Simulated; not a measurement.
**Geometry relaxation of TaN (part 1 of 2)**

- system: TaN (P-62m, 12 atoms in the cell)
- method: DFT r2SCAN, scalar-relativistic, plane waves, PAW, no spin polarisation

The structure derives from an entry of the Crystallography Open Database. It belongs to a series of runs on one base structure; here: 0 of 6 Ta sites taken by Sb, cell and atoms relaxed.

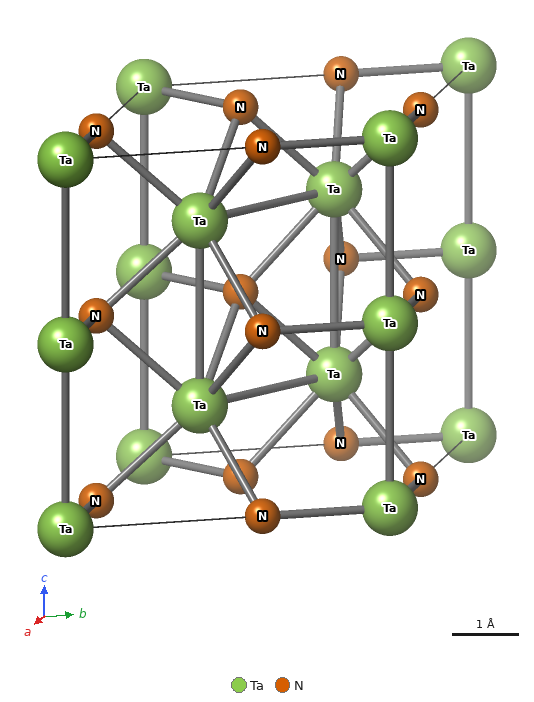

Fig. 1: The starting structure (ball-and-stick view of the cell of the calculation, seen slightly off an axis). An atom can appear more than once, as a periodic image.

Input file:
```yaml
crystal:
  lattice:
    - [2.5998149125, 4.5030115187, 0.0]
    - [2.5998149125, -4.5030115187, 0.0]
    - [0.0, 0.0, -5.8207185449]
  atoms:
    - { symbol: Ta, position: [0.3333333333, 0.6666666667, 0.25] }
    - { symbol: Ta, position: [0.3333333333, 0.6666666667, 0.75] }
    - { symbol: Ta, position: [0.6666666667, 0.3333333333, 0.25] }
    - { symbol: Ta, position: [0.6666666667, 0.3333333333, 0.75] }
    - { symbol: Ta, position: [0.0, 0.0, 0.5] }
    - { symbol: Ta, position: [0.0, 0.0, 0.0] }
    - { symbol: "N", position: [0.3924063645, 0.3924063645, 0.5] }
    - { symbol: "N", position: [0.3924063645, 0.3924063645, 0.0] }
    - { symbol: "N", position: [0.6075936355, 0.0, 0.5] }
    - { symbol: "N", position: [0.6075936355, 0.0, 0.0] }
    - { symbol: "N", position: [0.0, 0.6075936355, 0.5] }
    - { symbol: "N", position: [0.0, 0.6075936355, 0.0] }
basis:
  ecutwfc: 500
kpoints:
  mp_grid: { grid: [6, 6, 6] }
hamiltonian:
  xc: r2scan
scf:
  occupations: { method: gaussian, width: 0.1 }
output:
  forces: true
  stress: true
  eigenvalues: true
relax:
  adjacent_minimum: "off"
  f_tol: 0.015
  max_steps: 60
  cell: { stress_tol: 0.15 }
```

Hardware: 2 threads of Intel Xeon (Granite Rapids), 32 GiB of memory available, shared host.

Launched with:
```bash
dft run input.yaml --threads 2 --pin off --max-ram 5120MiB --backend cpu --events-out ev --progress --plain --runs-dir out
```

What the program printed:
```
Engine: dft, x86_64-unknown-linux-gnu
Pseudopotentials: kind: paw
Pseudopotential: Ta, paw, valence charge 13, recommended cutoff 500 eV (meta_gga), Ta.paw
Pseudopotential: N, paw, valence charge 5, recommended cutoff 500 eV (meta_gga), N.paw
Functional definition: r2SCAN
  parameter k0 = 0.174
  parameter k1 = 0.065
  parameter a1 = 4.9479
  exchange = r2scan_x(k0 = k0, k1 = k1, a1 = a1)
  correlation = r2scan_c
Crystal: 12 atoms, lattice volume = 136.286 Å³
Basis set: ecut = 500 eV, 3489 PW (Γ), exchange–correlation on 160×160×180 points (64 copies of the dense FFT grid, shifted against one another)
Bands: 66, of which v1, the nominal top of the filled ones, is band 54 counted from 1 (53 counted from 0)
Symmetry: 24 space group operations
Space group: P-62m (ITA 189), of the structure as read, at distance tolerance 5.1e-5 Å
k-points: 28 of 216 (time reversal used)
Non-local potential: Ta, projectors of the file, l = 0: 3, l = 1: 2, l = 2: 2, l = 3: 1
Non-local potential: N, projectors of the file, l = 0: 2, l = 1: 2, l = 2: 1
PAW form: soft (Blöchl's): semilocal exchange-correlation on the pseudo side does not see the compensation charge
PAW frozen core: Ta, regenerated for the run's functional (the file was generated under x = pbe(κ = 0.804, μ = 0.2195149727645171), c = pbe(β = 0.06672455060314922))
PAW frozen core: N, regenerated for the run's functional (the file was generated under x = pbe(κ = 0.804, μ = 0.2195149727645171), c = pbe(β = 0.06672455060314922))
PAW one-centre angular grid: Ta, 590 points (default); XC on 160 Gauss nodes
PAW one-centre angular grid: N, 302 points (default); XC on 160 Gauss nodes
Initial density: superposition of atomic densities (neutral atoms: chi_scale 0, normalization atom), corrected by the library's trained network
Initial wavefunctions: pseudopotential atomic-orbital guess
Functional: x = r2scan, c = r2scan; τ floored in thin density (d = 2e-4 eV/Å³)
SCF iter   1: F=—  HF=-61990.605277 eV  |F-HF|=—  |Δ(HF+E_count)|=         —  Δρ=1.22e-2  dr2=1.62e-1  dr2_τ=9.13e-1  ethr=1.77e-3  ⟨swp⟩=6.2  Hψ=7398  notcnv=0
preconditioner: auto → Resta (q_TF=auto, 2.625 Å⁻¹)  ε∞=6.9  [insulator: Δε(μ)=0.211 eV  Ē_g=10.163 eV  σ=0.100 eV  W_gap=0.71  n_scr=40 (ndim 8)  ℏωp=24.6 eV  f_vac=0.000  D(μ)=1.03/eV (n_scr^D=2)  ε∞_Penn≈6.9]
SCF iter   2: F=—  HF=-61991.066997 eV  |F-HF|=—  |Δ(HF+E_count)|=   4.62e-1  Δρ=7.99e-3  dr2=5.09e-2  dr2_τ=4.71e-3  ethr=1.50e-4  ⟨swp⟩=2.0  Hψ=3404  notcnv=0  defer=150
SCF iter   3: F=—  HF=-61991.087667 eV  |F-HF|=—  |Δ(HF+E_count)|=   2.07e-2  Δρ=2.56e-3  dr2=1.19e-2  dr2_τ=2.33e-3  ethr=4.72e-5  ⟨swp⟩=2.0  Hψ=2538  notcnv=0  defer=150
SCF iter   4: F=—  HF=-61991.086611 eV  |F-HF|=—  |Δ(HF+E_count)|=   1.06e-3  Δρ=7.35e-4  dr2=5.31e-4  dr2_τ=1.56e-4  ethr=1.10e-5  ⟨swp⟩=2.0  Hψ=2536  notcnv=0  defer=150
SCF iter   5: F=—  HF=-61991.086935 eV  |F-HF|=—  |Δ(HF+E_count)|=   3.24e-4  Δρ=2.34e-4  dr2=5.52e-5  dr2_τ=1.53e-6  ethr=4.91e-7  ⟨swp⟩=2.0  Hψ=2422  notcnv=0  defer=150
SCF iter   6: F=—  HF=-61991.087034 eV  |F-HF|=—  |Δ(HF+E_count)|=   9.90e-5  Δρ=4.67e-5  dr2=3.41e-6  dr2_τ=3.23e-7  ethr=5.11e-8  ⟨swp⟩=2.0  Hψ=2644  notcnv=0  defer=150
SCF iter   7: F=—  HF=-61991.087034 eV  |F-HF|=—  |Δ(HF+E_count)|=   9.31e-9  Δρ=1.19e-5  dr2=1.45e-7  dr2_τ=1.85e-8  ethr=3.16e-9  ⟨swp⟩=2.0  Hψ=2538  notcnv=0  defer=150
SCF iter   8: F=-61991.087034 eV  HF=-61991.087034 eV  |F-HF|=5.60e-10  |Δ(HF+E_count)|=   5.45e-8  Δρ=1.95e-6  dr2=4.68e-9  dr2_τ=1.34e-9  ethr=9.26e-11  ⟨swp⟩=11.7  Hψ=7797  notcnv=0
SCF 1 converged in 8 iterations: F = -61991.087034 eV  dr2 = 4.68e-9
  greatest PAW one-centre occupation: 0.998 electrons in one spin orbital (limit 2), on the Ta atom at site 5 (counted from 0), in its partial waves of l = 0
relax step   1: F+E_penalty+E_count = -61991.08703421 eV  Δ(F+E_penalty+E_count) = +0.000e0 eV  max|allowed force component| = 9.488e-4 eV/Å  Δτ_max = 0.0000 Å  P = -0.035 GPa  Ω = 136.286 Å³  (8 SCF iters, dr2 threshold 1.00e-7 eV, accepted)
Initial density: handed on by an earlier stage of this run
Initial wavefunctions: those handed on with the density
iter 1 solved again at ethr=1.30e-7 eV; its pass at ethr=3.10e-3 eV (dr2=1.40e-4 eV) is discarded
SCF iter   1: F=—  HF=-61991.086665 eV  |F-HF|=—  |Δ(HF+E_count)|=         —  Δρ=3.16e-4  dr2=1.52e-4  dr2_τ=4.15e-4  ethr=1.30e-7  ⟨swp⟩=3.2  Hψ=8594  notcnv=0
preconditioner: auto → Resta (q_TF=auto, 2.625 Å⁻¹)  ε∞=7.0  [insulator: Δε(μ)=0.194 eV  Ē_g=10.087 eV  σ=0.100 eV  W_gap=0.66  n_scr=40 (ndim 8)  ℏωp=24.6 eV  f_vac=0.000  D(μ)=1.01/eV (n_scr^D=2)  ε∞_Penn≈7.0]
SCF iter   2: F=—  HF=-61991.086823 eV  |F-HF|=—  |Δ(HF+E_count)|=   1.58e-4  Δρ=1.32e-4  dr2=1.87e-5  dr2_τ=3.81e-6  ethr=1.30e-7  ⟨swp⟩=2.0  Hψ=3175  notcnv=0
SCF iter   3: F=—  HF=-61991.086825 eV  |F-HF|=—  |Δ(HF+E_count)|=   2.51e-6  Δρ=6.26e-5  dr2=5.10e-6  dr2_τ=4.53e-7  ethr=1.73e-8  ⟨swp⟩=2.6  Hψ=2633  notcnv=0
SCF iter   4: F=—  HF=-61991.086826 eV  |F-HF|=—  |Δ(HF+E_count)|=   5.06e-7  Δρ=1.42e-5  dr2=2.48e-7  dr2_τ=3.92e-8  ethr=4.72e-9  ⟨swp⟩=2.0  Hψ=2488  notcnv=0
SCF iter   5: F=-61991.086826 eV  HF=-61991.086826 eV  |F-HF|=6.32e-9  |Δ(HF+E_count)|=   6.12e-8  Δρ=5.16e-6  dr2=2.31e-8  dr2_τ=2.90e-9  ethr=1.85e-10  ⟨swp⟩=5.9  Hψ=6843  notcnv=0
SCF 2 converged in 5 iterations: F = -61991.086826 eV  dr2 = 2.31e-8
relax step   2: F+E_penalty+E_count = -61991.08682596 eV  Δ(F+E_penalty+E_count) = +2.082e-4 eV  max|allowed force component| = 1.258e-2 eV/Å  Δτ_max = 0.0011 Å  P = +0.025 GPa  Ω = 136.286 Å³  energy of the carried Pulay correction = +3.243e-6 eV  (5 SCF iters, dr2 threshold 2.00e-7 eV, rejected (line search))
Crystal: 12 atoms, lattice volume = 136.280 Å³
iter 1 solved again at ethr=5.46e-8 eV; its pass at ethr=3.10e-3 eV (dr2=5.90e-5 eV) is discarded
SCF iter   1: F=—  HF=-61991.086981 eV  |F-HF|=—  |Δ(HF+E_count)|=         —  Δρ=2.08e-4  dr2=6.36e-5  dr2_τ=1.97e-4  ethr=5.46e-8  ⟨swp⟩=3.3  Hψ=8745  notcnv=0
preconditioner: auto → Resta (q_TF=auto, 2.625 Å⁻¹)  ε∞=7.0  [insulator: Δε(μ)=0.208 eV  Ē_g=10.087 eV  σ=0.100 eV  W_gap=0.69  n_scr=40 (ndim 8)  ℏωp=24.6 eV  f_vac=0.000  D(μ)=1.03/eV (n_scr^D=2)  ε∞_Penn≈7.0]
SCF iter   2: F=—  HF=-61991.087046 eV  |F-HF|=—  |Δ(HF+E_count)|=   6.53e-5  Δρ=8.73e-5  dr2=7.68e-6  dr2_τ=1.65e-6  ethr=5.46e-8  ⟨swp⟩=2.0  Hψ=3171  notcnv=0
SCF iter   3: F=—  HF=-61991.087119 eV  |F-HF|=—  |Δ(HF+E_count)|=   7.24e-5  Δρ=4.15e-5  dr2=2.09e-6  dr2_τ=1.87e-7  ethr=7.11e-9  ⟨swp⟩=2.4  Hψ=2552  notcnv=0
SCF iter   4: F=—  HF=-61991.087119 eV  |F-HF|=—  |Δ(HF+E_count)|=   2.80e-7  Δρ=9.68e-6  dr2=1.15e-7  dr2_τ=2.34e-8  ethr=1.93e-9  ⟨swp⟩=2.0  Hψ=2491  notcnv=0
SCF iter   5: F=—  HF=-61991.087119 eV  |F-HF|=—  |Δ(HF+E_count)|=   2.32e-8  Δρ=3.54e-6  dr2=1.06e-8  dr2_τ=1.08e-9  ethr=1.07e-10  ⟨swp⟩=2.0  Hψ=2688  notcnv=0
SCF iter   6: F=-61991.087119 eV  HF=-61991.087119 eV  |F-HF|=0.00e0  |Δ(HF+E_count)|=   7.24e-9  Δρ=9.59e-7  dr2=7.44e-10  dr2_τ=1.44e-10  ethr=1.00e-12  ⟨swp⟩=3.5  Hψ=8493  notcnv=0
SCF 3 converged in 6 iterations: F = -61991.087119 eV  dr2 = 7.44e-10
relax step   3: F+E_penalty+E_count = -61991.08711897 eV  Δ(F+E_penalty+E_count) = -8.476e-5 eV  max|allowed force component| = 3.133e-3 eV/Å  Δτ_max = 0.0003 Å  P = -0.002 GPa  Ω = 136.280 Å³  energy of the carried Pulay correction = +4.104e-6 eV  (6 SCF iters, accepted)
Initial wavefunctions: pseudopotential atomic-orbital guess (no wavefunctions were taken with the density)
iter 1 solved again at ethr=4.09e-8 eV; its pass at ethr=3.10e-3 eV (dr2=4.41e-5 eV) is discarded
SCF iter   1: F=—  HF=-61991.087044 eV  |F-HF|=—  |Δ(HF+E_count)|=         —  Δρ=2.32e-6  dr2=1.10e-9  dr2_τ=4.76e-9  ethr=4.09e-8  ⟨swp⟩=4.1  Hψ=13288  notcnv=0
eigensolver tolerance schedule: the retry pair's looser diagonalisation over-reported the residual by 40072.21 of it (diagonalisation noise at 1.12 of the residual, at the tolerance the schedule requests for it); recorded, not acted on — ethr = c·dr2/N_el stays at c = 1.0e-1
preconditioner: auto → Resta (q_TF=auto, 2.625 Å⁻¹)  ε∞=7.0  [insulator: Δε(μ)=0.210 eV  Ē_g=10.086 eV  σ=0.100 eV  W_gap=0.70  n_scr=40 (ndim 8)  ℏωp=24.6 eV  f_vac=0.000  D(μ)=1.03/eV (n_scr^D=2)  ε∞_Penn≈7.0]
SCF iter   2: F=—  HF=-61991.087114 eV  |F-HF|=—  |Δ(HF+E_count)|=   7.06e-5  Δρ=1.28e-6  dr2=4.54e-10  dr2_τ=2.92e-10  ethr=1.00e-12  ⟨swp⟩=6.9  Hψ=9430  notcnv=0
SCF iter   3: F=-61991.087114 eV  HF=-61991.087114 eV  |F-HF|=1.67e-10  |Δ(HF+E_count)|=  6.33e-10  Δρ=3.83e-7  dr2=2.53e-10  dr2_τ=8.50e-11  ethr=1.00e-12  ⟨swp⟩=2.8  Hψ=6340  notcnv=0
SCF 4 converged in 3 iterations: F = -61991.087114 eV  dr2 = 2.53e-10
relax step   4: F+E_penalty+E_count = -61991.08711432 eV  Δ(F+E_penalty+E_count) = +4.646e-6 eV  max|allowed force component| = 3.129e-3 eV/Å  Δτ_max = 0.0000 Å  P = -0.002 GPa  Ω = 136.280 Å³  stress off target by 1.46e-2 GPa  SCF on the basis re-selected at this cell (its energy is not comparable with the rows above)  (3 SCF iters)
```

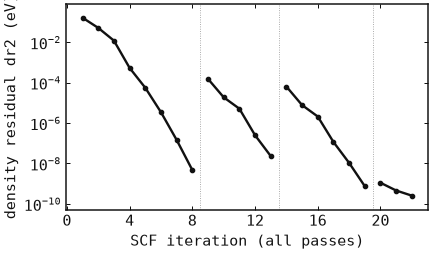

Fig. 2: Convergence of the self-consistent field: density residual dr2 against the SCF iteration. The dotted lines part the SCF passes of the relaxation: geometry steps, rejected trials and re-solves on a re-selected basis. The passes take 8, 5, 6 and 3 iterations.

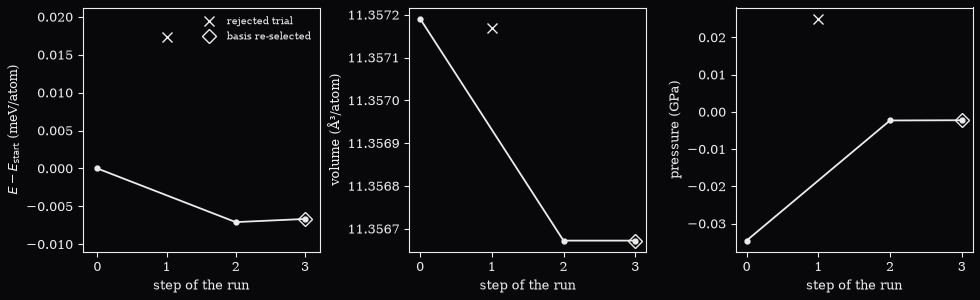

Fig. 3: Progress of the relaxation, step by step (the first geometry is step 0 here and step 1 in the log). The atoms keep their places relative to the cell (all moves are under 0.005 Å). The space group stays P-62m (No. 189). After 2 geometry steps the energy has fallen by next to nothing (0.0 meV per atom). Largest force component: 0.00095 eV/Å at the start, 0.0031 eV/Å at the end. Pressure: −0.03 GPa at the start and 0.00 GPa at the end. The line search rejected the trial step at point 1 (counted from 0) and went back. A last SCF at the same geometry on a re-selected plane-wave basis shifts the energy by +0.0 meV per atom.

```
basis re-selected at this cell: Δ(F+E_penalty+E_count) = +4.646e-6 eV, ΔP = +0.000 GPa vs the last step (what re-selecting the basis moved, of the pressure what is left beyond the Pulay correction that the steps carried, after the strain that the cell walked since its last selection, with what the two solves' SCF thresholds leave and, on support functions, any second-order correction that the steps lacked; it is no measure of the basis error at this ecutwfc). This SCF's stress stands 1.46e-2 GPa from its target on what of the cell is left free (relax.cell.stress_tol is 1.50e-1 GPa) and its largest allowed force component is 3.13e-3 eV/Å (relax.f_tol is 1.50e-2 eV/Å): within both
SCF converged after 3 iterations
Free energy (F): -61991.087114 eV
Harris-Foulkes:  -61991.087114 eV  (|F-HF|=1.67e-10)
Internal energy: -61991.081987 eV  (E = F + TS)
E sigma→0 (E₀):  -61991.084551 eV
Entropy (-TS):   -0.005127 eV (-0.427 meV/atom)
Fermi energy:    19.628494 eV
--- Per-component energies (eV) ---
  E_band       = -536.135608
  E_kinetic    = 3006.169876
  E_local      = -4070.687433  (includes V_loc(G=0)·N_el)
  E_nonlocal   = 358.364211
  E_hartree    = 1383.640794
  E_xc         = -1592.557894
  E_vxc        = -1848.181094  (∫ρ·V_xc dr)
  E_paw        = -51313.475708  (= ΣΔE_a)
  E_vpaw       = -844.112204  (= ΣTr[D̂ρ^β])
  E_aug_tail   = 0.000594  (compensation charges beyond the density's cutoff)
  E_vtau       = 95.028806  (kinetic-family band-sum trace: ∫τ·v_τ [+ j·A + Jᵃ·Aᵃ] dr)
  E_ewald      = -9757.821358
  E_core_change = -4.715069  (= ΣΔE_core)
  E_smearing   = -0.005127  (= −TS)
  E_closure    = -0.000000  (closes the sum)
  Σ components = -61991.087114   (vs F -61991.087114, Δ=0.00e0)
```

Run time: the r2SCAN cell relaxation behind this (12 atoms in its input) took 62 s on 2 threads of Intel Xeon 6975P-C (Granite Rapids). The machine was shared, and the program was a development build.
